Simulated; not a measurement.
# Bands of WC along high-symmetry lines, by element

Qusongite (WC) (space group P6̄m2, No. 187); a = 2.907 Å and c = 2.837 Å. Calculated with the r²SCAN functional (a plane-wave cutoff of 500 eV and 18 × 18 × 14 k-points). The size of the dots shows how much of each state lies on each element, as shares of the weight projected on atoms.

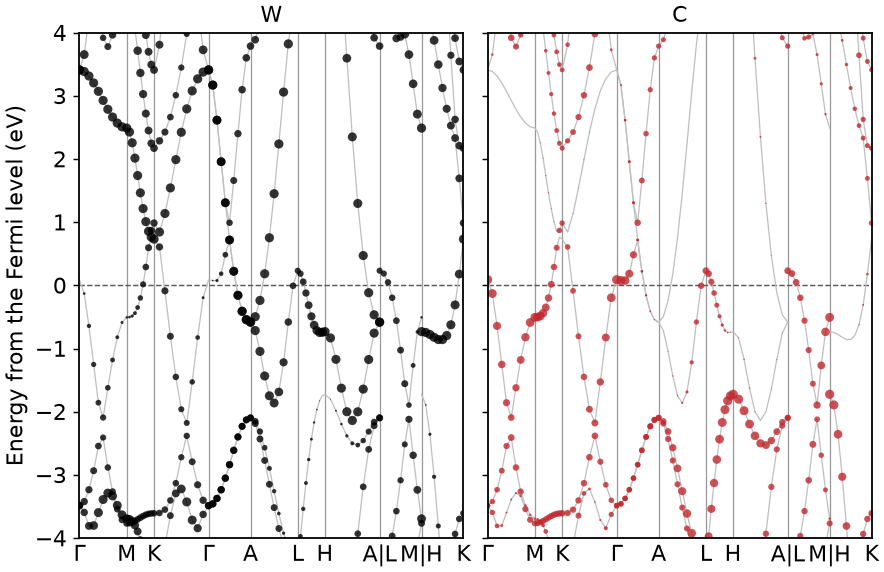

Within 0.3 eV of the Fermi level the states on these lines have 52 % of their weight on W and 48 % on C. No spin–orbit coupling is included, which for W changes the bands noticeably.

Cost of the run (SCF, bands and DOS, r2SCAN, WC, 2 atoms, k-mesh 18×18×14, cutoff 500 eV, dense mesh 24×24×22): 23 s of wall time on 2 threads of Arm Neoverse V2, shared host.
